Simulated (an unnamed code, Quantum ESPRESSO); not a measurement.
# TiCo (Pm-3m): electron–phonon coupling with Quantum ESPRESSO, part 2 of 5

Each step names its level of theory.

So far. Step 2 (Relaxation): The largest force is now zero by symmetry and the largest stress component 0.0051 GPa. Step 3 (Second program, ground state): With these potentials, mesh and smearing the cell is at -2.5 GPa, so it is not at its own rest, or the cutoff leaves a Pulay stress. The relaxed cell has a = 2.985 Å (conventional setting).

**4. Phonons and couplings with ph.x: Fermi–Dirac smearing of 0.1 eV**

Level of this step: DFT PBE, scalar-relativistic, plane waves, GBRV ultrasoft pseudopotentials (Quantum ESPRESSO).

ph.x gives each mode's frequency and linewidth; λ of a mode follows from Gaussian double-delta sums over the k mesh, here at four widths.

File ph.in:

```
phonons and couplings
&inputph
   prefix = 'x'
   outdir = './tmp'
   tr2_ph = 1.0d-15
   fildyn = 'x.dyn'
   fildvscf = 'dvscf'
   ldisp = .true.
   nq1 = 2
   nq2 = 2
   nq3 = 2
   electron_phonon = 'simple'
   el_ph_ngauss = 0
   el_ph_sigma = 0.00734986
   el_ph_nsigma = 4
   alpha_mix(1) = 0.5
   amass(1) = 47.867
   amass(2) = 58.9332
/
```

Run with:

```console
> OMP_NUM_THREADS=1 mpirun -n 4 ph.x -nk 4 -in ph.in > ph.x.log
```

Log:

```text
[banner, memory and clock lines left out]
Program PHONON v.7.5

     ./tmp/x.save/

     IMPORTANT: XC functional enforced from input :
     Exchange-correlation= PBE
                           (   1   4   3   4   0   0   0)
     Any further DFT definition will be discarded
     Please, verify this is what you really want

     G-vector sticks info

     Check: negative core charge=   -0.000022

     negative rho (up, down):  3.055E-04 3.055E-04
     Reading collected, re-writing distributed wavefunctions in ./tmp/

     Dynamical matrices for ( 2, 2, 2)  uniform grid of q-points
     (   4 q-points):
       N         xq(1)         xq(2)         xq(3)
       1   0.000000000   0.000000000   0.000000000
       2   0.000000000   0.000000000  -0.500000000
       3   0.000000000  -0.500000000  -0.500000000
       4  -0.500000000  -0.500000000  -0.500000000

     Number and degeneracy of irreps per q-point
       N         xq(1)         xq(2)         xq(3)   N irreps
       1   0.000000000   0.000000000   0.000000000       2
        3   3
       2   0.000000000   0.000000000  -0.500000000       4
        1   2   1   2
       3   0.000000000  -0.500000000  -0.500000000       4
        1   1   2   2
       4  -0.500000000  -0.500000000  -0.500000000       2
        3   3

     Saving dvscf to file. Distribute only q points, not irreducible representations.

     Calculation of q =    0.0000000   0.0000000   0.0000000

     phonons and couplings

     bravais-lattice index     =            1
     lattice parameter (alat)  =       5.6415  a.u.
     unit-cell volume          =     179.5460 (a.u.)^3
     number of atoms/cell      =            2
     number of atomic types    =            2
     kinetic-energy cut-off    =      52.0000  Ry
     charge density cut-off    =     416.0000  Ry
     convergence threshold     =      1.0E-15
     beta                      =       0.5000
     number of iterations used =            4
     Exchange-correlation= PBE
                           (   1   4   3   4   0   0   0)

     celldm(1)=    5.64146  celldm(2)=    0.00000  celldm(3)=    0.00000
     celldm(4)=    0.00000  celldm(5)=    0.00000  celldm(6)=    0.00000

     crystal axes: (cart. coord. in units of alat)
               a(1) = (  1.0000  0.0000  0.0000 )
               a(2) = (  0.0000  1.0000  0.0000 )
               a(3) = (  0.0000  0.0000  1.0000 )

     reciprocal axes: (cart. coord. in units 2 pi/alat)
               b(1) = (  1.0000  0.0000  0.0000 )
               b(2) = (  0.0000  1.0000  0.0000 )
               b(3) = (  0.0000  0.0000  1.0000 )

     Atoms inside the unit cell:

     Cartesian axes

     site n.  atom      mass           positions (alat units)
        1  Ti     47.8670   tau(    1) = (    0.00000    0.00000    0.00000  )
        2  Co     58.9332   tau(    2) = (    0.50000    0.50000    0.50000  )

     Computing dynamical matrix for
                    q = (   0.0000000   0.0000000   0.0000000 )

     49 Sym.Ops. (with q -> -q+G )

     G cutoff =  335.3647  (  25677 G-vectors)     FFT grid: ( 40, 40, 40)
     G cutoff =  167.6824  (   9045 G-vectors)  smooth grid: ( 25, 25, 25)

     number of k points=    70  Fermi-Dirac smearing, width (Ry)=  0.0073

     PseudoPot. # 1 for Ti read from file:
     ./pseudo/Ti.upf
     Pseudo is Ultrasoft + core correction, Zval = 12.0
     Using radial grid of  851 points,  6 beta functions with:
                l(1) =   0
                l(2) =   0
                l(3) =   1
                l(4) =   1
                l(5) =   2
                l(6) =   2
     Q(r) pseudized with  6 coefficients,  rinner =    1.000   1.000   1.000
                                                       1.000   1.000

     PseudoPot. # 2 for Co read from file:
     ./pseudo/Co.upf
     Pseudo is Ultrasoft + core correction, Zval = 17.0
     Using radial grid of  863 points,  6 beta functions with:
                l(1) =   0
                l(2) =   0
                l(3) =   1
                l(4) =   1
                l(5) =   2
                l(6) =   2
     Q(r) pseudized with  8 coefficients,  rinner =    1.200   1.200   1.200
                                                       1.200   1.200

     Mode symmetry, O_h (m-3m)  point group:

     Atomic displacements:
     There are    2 irreducible representations

     Representation     1      3 modes -  To be done

     Representation     2      3 modes -  To be done

     Alpha used in Ewald sum =   2.8000

     negative rho (up, down):  3.055E-04 3.055E-04

     Representation #   1 modes #   1   2   3

     Self-consistent Calculation

     Pert. #  1: Fermi energy shift (Ry) =     0.0000E+00     0.0000E+00
     Pert. #  2: Fermi energy shift (Ry) =     0.0000E+00     0.0000E+00
     Pert. #  3: Fermi energy shift (Ry) =     0.0000E+00     0.0000E+00

      thresh= 1.000E-02 alpha_mix =  0.500 |ddv_scf|^2 =  5.975E-06

     Pert. #  1: Fermi energy shift (Ry) =     0.0000E+00     0.0000E+00
     Pert. #  2: Fermi energy shift (Ry) =     0.0000E+00     0.0000E+00
     Pert. #  3: Fermi energy shift (Ry) =     0.0000E+00     0.0000E+00

      thresh= 2.444E-04 alpha_mix =  0.500 |ddv_scf|^2 =  1.656E-07

     Pert. #  1: Fermi energy shift (Ry) =     0.0000E+00     0.0000E+00
     Pert. #  2: Fermi energy shift (Ry) =     0.0000E+00     0.0000E+00
     Pert. #  3: Fermi energy shift (Ry) =     0.0000E+00     0.0000E+00

      thresh= 4.070E-05 alpha_mix =  0.500 |ddv_scf|^2 =  6.506E-09

     Pert. #  1: Fermi energy shift (Ry) =     0.0000E+00     0.0000E+00
     Pert. #  2: Fermi energy shift (Ry) =     0.0000E+00     0.0000E+00
     Pert. #  3: Fermi energy shift (Ry) =     0.0000E+00     0.0000E+00

      thresh= 8.066E-06 alpha_mix =  0.500 |ddv_scf|^2 =  1.032E-10

     Pert. #  1: Fermi energy shift (Ry) =     0.0000E+00     0.0000E+00
     Pert. #  2: Fermi energy shift (Ry) =     0.0000E+00     0.0000E+00
     Pert. #  3: Fermi energy shift (Ry) =     0.0000E+00     0.0000E+00

      thresh= 1.016E-06 alpha_mix =  0.500 |ddv_scf|^2 =  3.552E-12

     Pert. #  1: Fermi energy shift (Ry) =     0.0000E+00     0.0000E+00
[...]
thresh= 1.885E-07 alpha_mix =  0.500 |ddv_scf|^2 =  6.713E-14

[...]
thresh= 2.591E-08 alpha_mix =  0.500 |ddv_scf|^2 =  2.184E-15

[...]
thresh= 4.673E-09 alpha_mix =  0.500 |ddv_scf|^2 =  4.629E-17

     End of self-consistent calculation

     Convergence has been achieved

     Representation #   2 modes #   4   5   6

     Self-consistent Calculation

[...]
thresh= 1.000E-02 alpha_mix =  0.500 |ddv_scf|^2 =  1.643E-06

[...]
k(    6) = (  -0.5000000  -0.5000000  -0.2500000), wk =   0.0000000
        k(    7) = (   0.0000000   0.0000000   0.3750000), wk =   0.0117188
        k(    8) = (  -0.5000000  -0.5000000  -0.1250000), wk =   0.0000000
        k(    9) = (   0.0000000   0.0000000  -0.5000000), wk =   0.0058594
        k(   10) = (  -0.5000000  -0.5000000  -1.0000000), wk =   0.0000000
        k(   11) = (   0.0000000   0.1250000   0.1250000), wk =   0.0234375
        k(   12) = (  -0.5000000  -0.3750000  -0.3750000), wk =   0.0000000
        k(   13) = (   0.0000000   0.1250000   0.2500000), wk =   0.0468750
        k(   14) = (  -0.5000000  -0.3750000  -0.2500000), wk =   0.0000000
        k(   15) = (   0.0000000   0.1250000   0.3750000), wk =   0.0468750
        k(   16) = (  -0.5000000  -0.3750000  -0.1250000), wk =   0.0000000
[...]
k(   63) = (   0.3750000   0.3750000   0.3750000), wk =   0.0156250
        k(   64) = (  -0.1250000  -0.1250000  -0.1250000), wk =   0.0000000
        k(   65) = (   0.3750000   0.3750000  -0.5000000), wk =   0.0234375
        k(   66) = (  -0.1250000  -0.1250000  -1.0000000), wk =   0.0000000
        k(   67) = (   0.3750000  -0.5000000  -0.5000000), wk =   0.0117188
        k(   68) = (  -0.1250000  -1.0000000  -1.0000000), wk =   0.0000000
        k(   69) = (  -0.5000000  -0.5000000  -0.5000000), wk =   0.0019531
        k(   70) = (  -1.0000000  -1.0000000  -1.0000000), wk =   0.0000000

     Dense  grid:    25677 G-vectors     FFT dimensions: (  40,  40,  40)

     Smooth grid:     9045 G-vectors     FFT dimensions: (  25,  25,  25)

     Check: negative core charge=   -0.000022

     The potential is recalculated from file :
     ./tmp/_ph0/x.q_4/x.save/charge-density

     negative rho (up, down):  3.055E-04 3.055E-04
     Starting wfcs are   23 atomic +    1 random wfcs

     Band Structure Calculation
     Davidson diagonalization with overlap

     ethr =  3.45E-11,  avg # of iterations = 11.4

     End of band structure calculation

     Number of k-points >= 100: set verbosity='high' to print the bands.

     the Fermi energy is    16.5434 ev

     Writing config to output data dir ./tmp/_ph0/x.q_4/x.save/ :
     XML data file

     phonons and couplings

     bravais-lattice index     =            1
     lattice parameter (alat)  =       5.6415  a.u.
     unit-cell volume          =     179.5460 (a.u.)^3
     number of atoms/cell      =            2
     number of atomic types    =            2
     kinetic-energy cut-off    =      52.0000  Ry
     charge density cut-off    =     416.0000  Ry
     convergence threshold     =      1.0E-15
     beta                      =       0.5000
     number of iterations used =            4
     Exchange-correlation= PBE
                           (   1   4   3   4   0   0   0)

     celldm(1)=    5.64146  celldm(2)=    0.00000  celldm(3)=    0.00000
     celldm(4)=    0.00000  celldm(5)=    0.00000  celldm(6)=    0.00000

     crystal axes: (cart. coord. in units of alat)
               a(1) = (  1.0000  0.0000  0.0000 )
               a(2) = (  0.0000  1.0000  0.0000 )
               a(3) = (  0.0000  0.0000  1.0000 )

     reciprocal axes: (cart. coord. in units 2 pi/alat)
               b(1) = (  1.0000  0.0000  0.0000 )
               b(2) = (  0.0000  1.0000  0.0000 )
               b(3) = (  0.0000  0.0000  1.0000 )

     Atoms inside the unit cell:

     Cartesian axes

     site n.  atom      mass           positions (alat units)
        1  Ti     47.8670   tau(    1) = (    0.00000    0.00000    0.00000  )
        2  Co     58.9332   tau(    2) = (    0.50000    0.50000    0.50000  )

     Computing dynamical matrix for
                    q = (  -0.5000000  -0.5000000  -0.5000000 )

     49 Sym.Ops. (with q -> -q+G )

     G cutoff =  335.3647  (  25677 G-vectors)     FFT grid: ( 40, 40, 40)
     G cutoff =  167.6824  (   9045 G-vectors)  smooth grid: ( 25, 25, 25)

     number of k points=   140  Fermi-Dirac smearing, width (Ry)=  0.0073

     PseudoPot. # 1 for Ti read from file:
     ./pseudo/Ti.upf
     Pseudo is Ultrasoft + core correction, Zval = 12.0
     Using radial grid of  851 points,  6 beta functions with:
[...]
l(5) =   2
                l(6) =   2
     Q(r) pseudized with  6 coefficients,  rinner =    1.000   1.000   1.000
                                                       1.000   1.000

     PseudoPot. # 2 for Co read from file:
     ./pseudo/Co.upf
     Pseudo is Ultrasoft + core correction, Zval = 17.0
     Using radial grid of  863 points,  6 beta functions with:
                l(1) =   0
                l(2) =   0
                l(3) =   1
                l(4) =   1
                l(5) =   2
                l(6) =   2
     Q(r) pseudized with  8 coefficients,  rinner =    1.200   1.200   1.200
                                                       1.200   1.200

     Mode symmetry, O_h (m-3m)  point group:

     Atomic displacements:
     There are    2 irreducible representations

     Representation     1      3 modes -  To be done

     Representation     2      3 modes -  To be done

     Alpha used in Ewald sum =   2.8000

     negative rho (up, down):  3.055E-04 3.055E-04

     Representation #   1 modes #   1   2   3

     Self-consistent Calculation

[...]
thresh= 2.665E-08 alpha_mix =  0.500 |ddv_scf|^2 =  3.728E-16

     End of self-consistent calculation

     Convergence has been achieved

     Representation #   2 modes #   4   5   6

     Self-consistent Calculation

      thresh= 1.000E-02 alpha_mix =  0.500 |ddv_scf|^2 =  3.717E-06

      thresh= 1.928E-04 alpha_mix =  0.500 |ddv_scf|^2 =  5.032E-08

      thresh= 2.243E-05 alpha_mix =  0.500 |ddv_scf|^2 =  1.524E-09

      thresh= 3.904E-06 alpha_mix =  0.500 |ddv_scf|^2 =  3.660E-11

      thresh= 6.050E-07 alpha_mix =  0.500 |ddv_scf|^2 =  1.258E-13

      thresh= 3.547E-08 alpha_mix =  0.500 |ddv_scf|^2 =  1.925E-14

      thresh= 1.387E-08 alpha_mix =  0.500 |ddv_scf|^2 =  5.106E-17

     End of self-consistent calculation

     Convergence has been achieved

     Number of q in the star =    1
     List of q in the star:
          1  -0.500000000  -0.500000000  -0.500000000

     Diagonalizing the dynamical matrix

     q = (   -0.500000000  -0.500000000  -0.500000000 )

 **************************************************************************
     freq (    1) =       4.097116 [THz] =     136.665081 [cm-1]
     freq (    2) =       4.097116 [THz] =     136.665081 [cm-1]
     freq (    3) =       4.097116 [THz] =     136.665081 [cm-1]
     freq (    4) =       8.071421 [THz] =     269.233622 [cm-1]
     freq (    5) =       8.071421 [THz] =     269.233622 [cm-1]
     freq (    6) =       8.071421 [THz] =     269.233622 [cm-1]
 **************************************************************************

     Mode symmetry, O_h (m-3m)  point group:

     freq (   1-   3) =        136.7  [cm-1]   --> T_2g G_25' G_5+
     freq (   4-   6) =        269.2  [cm-1]   --> T_1u G_15  G_4-

     Gaussian Broadening:   0.007 Ry, ngauss=   0
     DOS = 11.406622 states/spin/Ry/Unit Cell at Ef= 16.548509 eV
     double delta at Ef = 23.204661
[...]
Gaussian Broadening:   0.015 Ry, ngauss=   0
     DOS = 16.580271 states/spin/Ry/Unit Cell at Ef= 16.548849 eV
     double delta at Ef =302.958137
[...]
Gaussian Broadening:   0.022 Ry, ngauss=   0
     DOS = 17.771561 states/spin/Ry/Unit Cell at Ef= 16.539961 eV
     double delta at Ef =491.741317
[...]
lambda(    5)=  0.0230   gamma=   25.38 GHz
     lambda(    6)=  0.0230   gamma=   25.38 GHz

     Gaussian Broadening:   0.029 Ry, ngauss=   0
     DOS = 17.585929 states/spin/Ry/Unit Cell at Ef= 16.524381 eV
     double delta at Ef =544.231527
     lambda(    1)=  0.1884   gamma=   53.10 GHz
     lambda(    2)=  0.1884   gamma=   53.10 GHz
     lambda(    3)=  0.1884   gamma=   53.10 GHz
     lambda(    4)=  0.0278   gamma=   30.47 GHz
     lambda(    5)=  0.0278   gamma=   30.47 GHz
     lambda(    6)=  0.0278   gamma=   30.47 GHz
```

This step gave:

| Property | Result |
| --- | --- |
| highest frequency, solved or plainly interpolated | 315.5 cm⁻¹ |
| omega log against width | 16.71, 16.6, 16.62, 16.61 meV, at widths 0.1 to 0.4 eV |

As ph.x prints them, no sum rule imposed; at the zone centre the sum is no linewidth. Double-delta sums:

| q1 | q2 | q3 | star | mode | omega (meV) | lambda_q, sigma 0.1 eV | lambda_q, sigma 0.2 eV | lambda_q, sigma 0.3 eV | lambda_q, sigma 0.4 eV | half width at sigma 0.2 (meV) |
| --- | --- | --- | --- | --- | --- | --- | --- | --- | --- | --- |
| 0 | 0 | 0 | 1 | 1 | -0.8773 | 0 | 0 | 0 | 0 | 0 |
| 0 | 0 | 0 | 1 | 2 | -0.8773 | 0 | 0 | 0 | 0 | 0 |
| 0 | 0 | 0 | 1 | 3 | -0.8773 | 0 | 0 | 0 | 0 | 0 |
| 0 | 0 | 0 | 1 | 4 | 26 | 0.0202 | 0.0275 | 0.026 | 0.026 | 0.07117 |
| 0 | 0 | 0 | 1 | 5 | 26 | 0.0202 | 0.0275 | 0.026 | 0.026 | 0.07117 |
| 0 | 0 | 0 | 1 | 6 | 26 | 0.0202 | 0.0275 | 0.026 | 0.026 | 0.07117 |
| 0 | 0 | -0.5 | 3 | 1 | 16.85 | 0.032 | 0.1259 | 0.1777 | 0.1832 | 0.1367 |
| 0 | 0 | -0.5 | 3 | 2 | 16.85 | 0.032 | 0.1259 | 0.1777 | 0.1832 | 0.1367 |
| 0 | 0 | -0.5 | 3 | 3 | 18.7 | 0.0091 | 0.0383 | 0.0469 | 0.0503 | 0.05128 |
| 0 | 0 | -0.5 | 3 | 4 | 18.7 | 0.0091 | 0.0383 | 0.0469 | 0.0503 | 0.05128 |
| 0 | 0 | -0.5 | 3 | 5 | 21.05 | 0.0792 | 0.0776 | 0.0735 | 0.0767 | 0.1316 |
| 0 | 0 | -0.5 | 3 | 6 | 39.11 | 0.0262 | 0.0596 | 0.0677 | 0.065 | 0.3489 |
| 0 | -0.5 | -0.5 | 3 | 1 | 13.4 | 0.2023 | 0.2086 | 0.2336 | 0.2355 | 0.1435 |
| 0 | -0.5 | -0.5 | 3 | 2 | 13.4 | 0.2023 | 0.2086 | 0.2336 | 0.2355 | 0.1435 |
| 0 | -0.5 | -0.5 | 3 | 3 | 14.13 | 0.1073 | 0.3229 | 0.3133 | 0.309 | 0.2467 |
| 0 | -0.5 | -0.5 | 3 | 4 | 19.02 | 0.0193 | 0.0616 | 0.05 | 0.0407 | 0.08532 |
| 0 | -0.5 | -0.5 | 3 | 5 | 32.66 | 0.0455 | 0.0298 | 0.0253 | 0.0232 | 0.1218 |
| 0 | -0.5 | -0.5 | 3 | 6 | 32.66 | 0.0455 | 0.0298 | 0.0253 | 0.0232 | 0.1218 |
| -0.5 | -0.5 | -0.5 | 1 | 1 | 16.94 | 0.0062 | 0.1072 | 0.1683 | 0.1884 | 0.1178 |
| -0.5 | -0.5 | -0.5 | 1 | 2 | 16.94 | 0.0062 | 0.1072 | 0.1683 | 0.1884 | 0.1178 |
| -0.5 | -0.5 | -0.5 | 1 | 3 | 16.94 | 0.0062 | 0.1072 | 0.1683 | 0.1884 | 0.1178 |
| -0.5 | -0.5 | -0.5 | 1 | 4 | 33.38 | 5.00e-4 | 0.012 | 0.023 | 0.0278 | 0.05136 |
| -0.5 | -0.5 | -0.5 | 1 | 5 | 33.38 | 5.00e-4 | 0.012 | 0.023 | 0.0278 | 0.05136 |
| -0.5 | -0.5 | -0.5 | 1 | 6 | 33.38 | 5.00e-4 | 0.012 | 0.023 | 0.0278 | 0.05136 |

Mean over the q mesh without its centre; few wavevectors enter, so none of the widths can be taken as converged. Table of coupling constant λ, lambda by Gaussian width:

| Gaussian width (eV) | coupling constant λ, lambda |
| --- | --- |
| 0.100 | 0.350 |
| 0.200 | 0.620 |
| 0.300 | 0.713 |
| 0.400 | 0.725 |

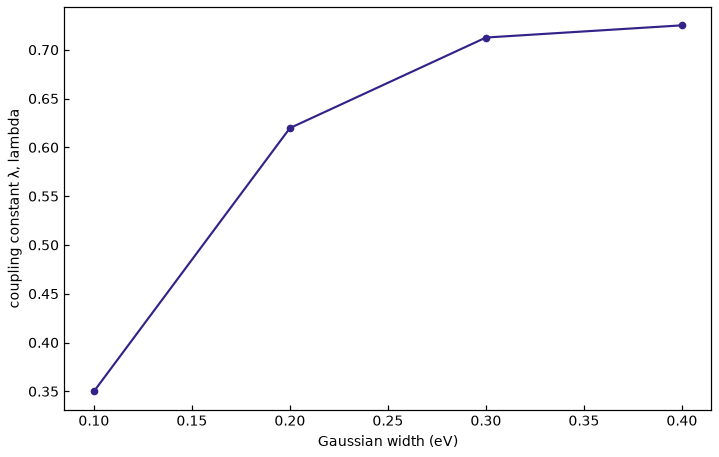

Coupling constant λ, lambda, plotted against Gaussian width.

λ runs from 0.350 at 0.1 eV to 0.725 at 0.4 eV.

(Part 2 of 5 ends here.)

[Logs are printed without paths, hosts, clocks, repeated set-up lines and the standing remarks that a program may print on its own settings, such as how far it seeks lower states.]

[Hosts, paths, dates, database ids (printed as entryN), source tags and the programs' standing remarks are cut or masked in the printed files.]
